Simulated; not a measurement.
# Single-point calculation, with input and output: CsSnI₃

The run: single-point calculation of CsSnI₃ (Pm-3m, 5 atoms in the cell). Method and program: DFT, PBE, plane waves, PAW, no spin polarisation.

The structure derives from an entry of the Crystallography Open Database. Figures and captions count atoms from 1; the log counts them from 0 in places.

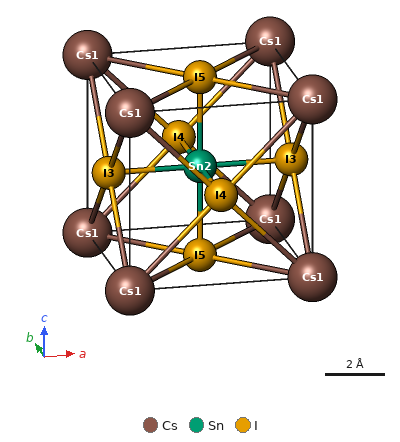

*The structure as given in the input (ball-and-stick view of the cell of the calculation, seen at an oblique angle; atoms are numbered from 1 in the order of the input).*

Near neighbours in the crystal (not all of them lie inside the picture): Cs has 12 I at 4.53 Å; Sn has 6 I at 3.20 Å; I has 4 Cs at 4.53 Å and 2 Sn at 3.20 Å.

## Input
```yaml
crystal:
  lattice:
    - [6.4088335632, 0.0, 0.0]
    - [0.0, 6.4088335632, 0.0]
    - [0.0, 0.0, 6.4088335632]
  atoms:
    - { symbol: Cs, position: [0.0, 0.0, 0.0] }
    - { symbol: Sn, position: [0.5, 0.5, 0.5] }
    - { symbol: I, position: [0.0, 0.5, 0.5] }
    - { symbol: I, position: [0.5, 0.0, 0.5] }
    - { symbol: I, position: [0.5, 0.5, 0.0] }
kpoints:
  mp_grid: { grid: [6, 6, 6] }
hamiltonian:
  xc: pbe
scf:
  occupations: { method: fermi_dirac, width: 0.15 }
output:
  forces: true
  eigenvalues: true
  stress: true
accuracy: high
```

Hardware: 1 thread of Arm Neoverse V2, 24 GiB of memory available, shared host.

Command:
```bash
dft run input.yaml --threads 1 --pin off --max-ram 2560MiB --backend cpu --events-out ev --progress --plain --runs-dir out
```

## The program's output
```
band count auto-derived: 47 (N_el = 74.0; filled up to band 37; 45 by the electrons, moments and atoms)
Engine: dft, aarch64-unknown-linux-gnu
Pseudopotentials: kind: paw
Pseudopotential: Cs, paw, valence charge 9, recommended cutoff 420 eV (normal), Cs.paw
Pseudopotential: Sn, paw, valence charge 14, recommended cutoff 420 eV (normal), Sn.paw
Pseudopotential: I, paw, valence charge 17, recommended cutoff 420 eV (normal), I.paw
Functional definition: PBE
  parameter kappa = 0.804
  parameter beta = 0.06672455060314922
  exchange = pbe_x(kappa = kappa, mu = beta*pi^2/3)
  correlation = pbe_c(beta = beta)
Crystal: 5 atoms, lattice volume = 263.231 Å³
Basis set: ecut = 420 eV, 5137 PW (Γ), exchange–correlation on 100×100×100 points (8 copies of the dense FFT grid, shifted against one another)
Bands: 47, of which v1, the nominal top of the filled ones, is band 37 counted from 1 (36 counted from 0)
Symmetry: 48 space group operations
Space group: Pm-3m (ITA 221), of the structure as read, at distance tolerance 6.4e-5 Å
k-points: 20 of 216
Non-local potential: Cs, projectors of the file, l = 0: 3, l = 1: 2, l = 2: 2, l = 3: 2
Non-local potential: Sn, projectors of the file, l = 0: 2, l = 1: 2, l = 2: 2, l = 3: 2
Non-local potential: I, projectors of the file, l = 0: 2, l = 1: 2, l = 2: 2, l = 3: 2
PAW form: soft (Blöchl's): semilocal exchange-correlation on the pseudo side does not see the compensation charge
PAW one-centre angular grid: Cs, 194 points (default); XC on 64 Gauss nodes
PAW one-centre angular grid: Sn, 590 points (default); XC on 64 Gauss nodes
PAW one-centre angular grid: I, 590 points (default); XC on 64 Gauss nodes
Initial density: superposition of atomic densities (neutral atoms: chi_scale 0, normalization atom), corrected by the library's trained network
Initial wavefunctions: pseudopotential atomic-orbital guess
Functional: x = pbe(κ = 0.804, μ = 0.2195149727645171), c = pbe(β = 0.06672455060314922)
SCF iter   1: F=—  HF=-34238.445655 eV  |F-HF|=—  |Δ(HF+E_count)|=         —  Δρ=5.91e-4  dr2=1.65e-3  ethr=1.77e-3  ⟨swp⟩=10.8  Hψ=4575  notcnv=0
preconditioner: auto → Resta (q_TF=auto, 2.208 Å⁻¹)  ε∞=2.8  [insulator: Δε(μ)=0.699 eV  Ē_g=9.747 eV  σ=0.150 eV  W_gap=0.73  n_scr=56 (ndim 8)  ℏωp=12.9 eV  f_vac=0.190  D(μ)=0.06/eV (n_scr^D=0)  ε∞_Penn≈2.8]
SCF iter   2: F=—  HF=-34238.444920 eV  |F-HF|=—  |Δ(HF+E_count)|=   7.35e-4  Δρ=4.42e-4  dr2=8.83e-4  ethr=2.22e-6  ⟨swp⟩=3.0  Hψ=2118  notcnv=0
SCF iter   3: F=—  HF=-34238.445029 eV  |F-HF|=—  |Δ(HF+E_count)|=   1.09e-4  Δρ=1.72e-4  dr2=1.44e-4  ethr=1.19e-6  ⟨swp⟩=3.0  Hψ=1659  notcnv=0
SCF iter   4: F=—  HF=-34238.445190 eV  |F-HF|=—  |Δ(HF+E_count)|=   1.61e-4  Δρ=6.41e-5  dr2=1.94e-5  ethr=1.95e-7  ⟨swp⟩=2.0  Hψ=1239  notcnv=0
SCF iter   5: F=—  HF=-34238.445177 eV  |F-HF|=—  |Δ(HF+E_count)|=   1.24e-5  Δρ=2.68e-5  dr2=1.86e-6  ethr=2.62e-8  ⟨swp⟩=2.2  Hψ=1322  notcnv=0
SCF iter   6: F=—  HF=-34238.445177 eV  |F-HF|=—  |Δ(HF+E_count)|=   5.85e-7  Δρ=7.63e-6  dr2=1.31e-7  ethr=2.51e-9  ⟨swp⟩=2.0  Hψ=1663  notcnv=0
iter 7 met the thresholds in force, and the SCF goes on for the forces or the stress (scf.convergence.dr2_threshold)
SCF iter   7: F=-34238.445177 eV  HF=-34238.445177 eV  |F-HF|=7.53e-9  |Δ(HF+E_count)|=   2.82e-8  Δρ=2.24e-6  dr2=1.06e-8  ethr=1.35e-10  ⟨swp⟩=11.3  Hψ=4566  notcnv=0
SCF iter   8: F=—  HF=-34238.445177 eV  |F-HF|=—  |Δ(HF+E_count)|=   1.08e-9  Δρ=2.89e-7  dr2=2.47e-10  ethr=1.43e-11  ⟨swp⟩=2.2  Hψ=1676  notcnv=0
SCF iter   9: F=-34238.445177 eV  HF=-34238.445177 eV  |F-HF|=0.00e0  |Δ(HF+E_count)|=  1.89e-10  Δρ=8.16e-8  dr2=1.60e-11  ethr=1.00e-12  ⟨swp⟩=5.1  Hψ=3351  notcnv=0
SCF 1 converged in 9 iterations: F = -34238.445177 eV  dr2 = 1.60e-11
  greatest PAW one-centre occupation: 0.999 electrons in one spin orbital (limit 2), on the I atom at site 3 (counted from 0), in its partial waves of l = 2
```

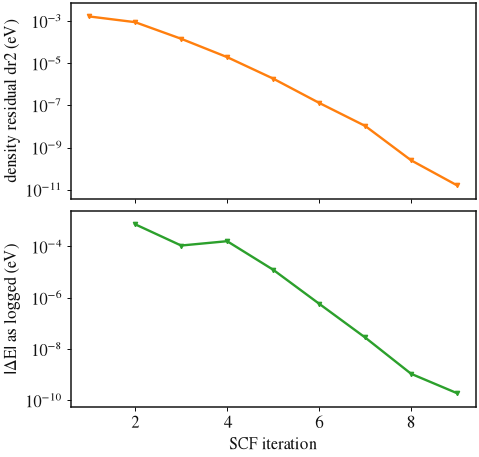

*Convergence of the self-consistent field: density residual dr2 and size of the energy change against the SCF iteration.*

The residual falls at every step.

```
SCF converged after 9 iterations
Free energy (F): -34238.445177 eV
Harris-Foulkes:  -34238.445177 eV  (|F-HF|=0.00e0)
Internal energy: -34238.438652 eV  (E = F + TS)
E sigma→0 (E₀):  -34238.441914 eV
Entropy (-TS):   -0.006525 eV (-1.305 meV/atom)
Fermi energy:    4.110147 eV
--- Per-component energies (eV) ---
  E_band       = -1484.497566
  E_kinetic    = 889.537452
  E_local      = -9130.608645  (includes V_loc(G=0)·N_el)
  E_nonlocal   = -275.274042
  E_hartree    = 4628.610289
  E_xc         = -940.042804
  E_vxc        = -606.163186  (∫ρ·V_xc dr)
  E_paw        = -23647.738272  (= ΣΔE_a)
  E_vpaw       = -1619.210098  (= ΣTr[D̂ρ^β])
  E_aug_tail   = -0.000009  (compensation charges beyond the density's cutoff)
  E_ewald      = -5762.922620
  E_smearing   = -0.006525  (= −TS)
  E_closure    = -0.000000  (closes the sum)
  Σ components = -34238.445177   (vs F -34238.445177, Δ=0.00e0)
--- Forces (eV/Å), atoms counted from 1 ---
  atom   1  Cs    -0.00000000    -0.00000000    -0.00000000
  atom   2  Sn     0.00000000    -0.00000000    -0.00000000
  atom   3  I      0.00000000    -0.00000000     0.00000000
  atom   4  I      0.00000000    -0.00000000     0.00000000
  atom   5  I      0.00000000    -0.00000000    -0.00000000
  max |Σ_I F_I| component: 1.48e-28 eV/Å
--- Stress (GPa, compression-positive) ---
       -0.791523       0.000000       0.000000
        0.000000      -0.791523       0.000000
        0.000000       0.000000      -0.791523
  P = ⅓ Tr σ = -0.7915 GPa (-7.915 kbar)
--- Band table (eV; the first three rows and the last of 20) ---
  k-point 0: bands = ["-40.6638", "-40.6637", "-40.6637", "-40.6253", "-40.6253", "-40.6253", "-40.6250", "-40.6250", "-40.6250", "-40.5175", "-40.5175", "-40.5175", "-40.5171", "-40.5171", "-40.5169", "-17.9934", "-17.8988", "-17.8988", "-17.8896", "-17.8896", "-17.8896", "-8.5594", "-8.0181", "-8.0181", "-4.7700", "-4.7700", "-4.7700", "-2.0294", "0.0558", "0.0558", "0.0558", "2.1965", "2.1965", "2.1965", "2.3075", "2.3075", "2.3075", "6.5498", "7.6466", "7.6466", "7.9943", "7.9943", "7.9943", "8.4653", "8.4653", "8.4653", "10.1227"]
  k-point 1: bands = ["-40.6638", "-40.6637", "-40.6637", "-40.6253", "-40.6253", "-40.6253", "-40.6250", "-40.6250", "-40.6250", "-40.5175", "-40.5175", "-40.5175", "-40.5171", "-40.5171", "-40.5170", "-17.9934", "-17.8988", "-17.8986", "-17.8896", "-17.8896", "-17.8896", "-8.5310", "-8.0490", "-8.0176", "-4.7691", "-4.7691", "-4.7674", "-2.2531", "0.0797", "0.0797", "0.4944", "2.1560", "2.1560", "2.1645", "2.2754", "2.2754", "2.2807", "6.7955", "7.6255", "7.7835", "7.8457", "8.0792", "8.1261", "8.1261", "8.5026", "8.5026", "9.8400"]
  k-point 2: bands = ["-40.6638", "-40.6637", "-40.6637", "-40.6253", "-40.6253", "-40.6253", "-40.6251", "-40.6251", "-40.6250", "-40.5175", "-40.5175", "-40.5175", "-40.5171", "-40.5171", "-40.5170", "-17.9932", "-17.8988", "-17.8983", "-17.8897", "-17.8897", "-17.8896", "-8.4586", "-8.1265", "-8.0166", "-4.7673", "-4.7673", "-4.7626", "-2.5712", "0.1307", "0.1307", "1.2690", "2.0504", "2.0504", "2.1029", "2.2361", "2.2361", "2.3712", "6.1572", "7.4166", "8.1077", "8.2036", "8.2036", "8.3220", "8.3292", "8.9285", "8.9285", "9.2892"]
  k-point 19: bands = ["-40.6637", "-40.6637", "-40.6637", "-40.6252", "-40.6252", "-40.6252", "-40.6251", "-40.6251", "-40.6251", "-40.5176", "-40.5175", "-40.5175", "-40.5170", "-40.5170", "-40.5170", "-17.9928", "-17.8977", "-17.8977", "-17.8898", "-17.8898", "-17.8898", "-8.1783", "-8.1783", "-8.1783", "-4.7823", "-4.7823", "-4.7823", "-3.7872", "1.3813", "1.3813", "1.3813", "1.9562", "1.9562", "2.6920", "2.6920", "2.6920", "3.9368", "4.6445", "4.6445", "4.6445", "7.4271", "8.4074", "8.4074", "8.4074", "9.5044", "9.5044", "11.0022"]
```

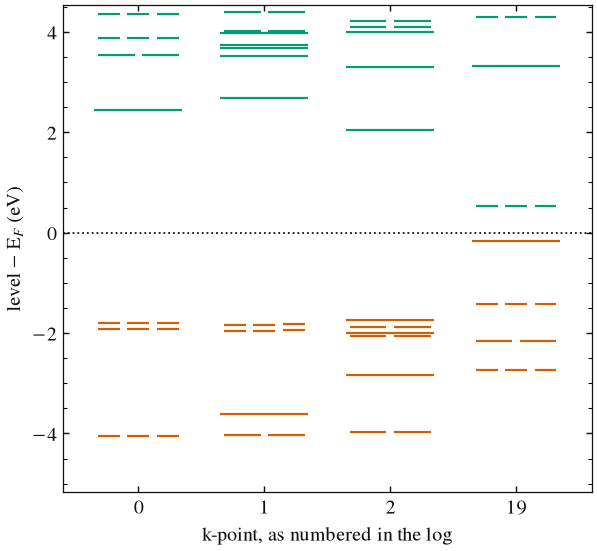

*Kohn–Sham levels near the Fermi level (dotted) at the few k-points that the log prints; levels within 0.02 eV of each other stand side by side.*

Among these points the highest filled and lowest empty levels are 0.71 eV apart, which is the gap on the mesh.

## Key numbers

- outcome: converged
- space group (tolerance 0.01 Å): Pm-3m (221)
- electrons treated: 74
- free energy: −34238.4452 eV
- Fermi energy: 4.110 eV
- gap on the k-point mesh: 0.71 eV
- pressure: −0.79 GPa
- largest force (length of the vector): under 0.001 eV/Å
- wall time: 14 s
- peak memory: 0.58 GiB

Settings chosen away from the usual ones: scf.occupations.method set to fermi_dirac (from gaussian); scf.occupations.width set to 0.15 (from 0.02); accuracy set to high; basis.ecutwfc removed.
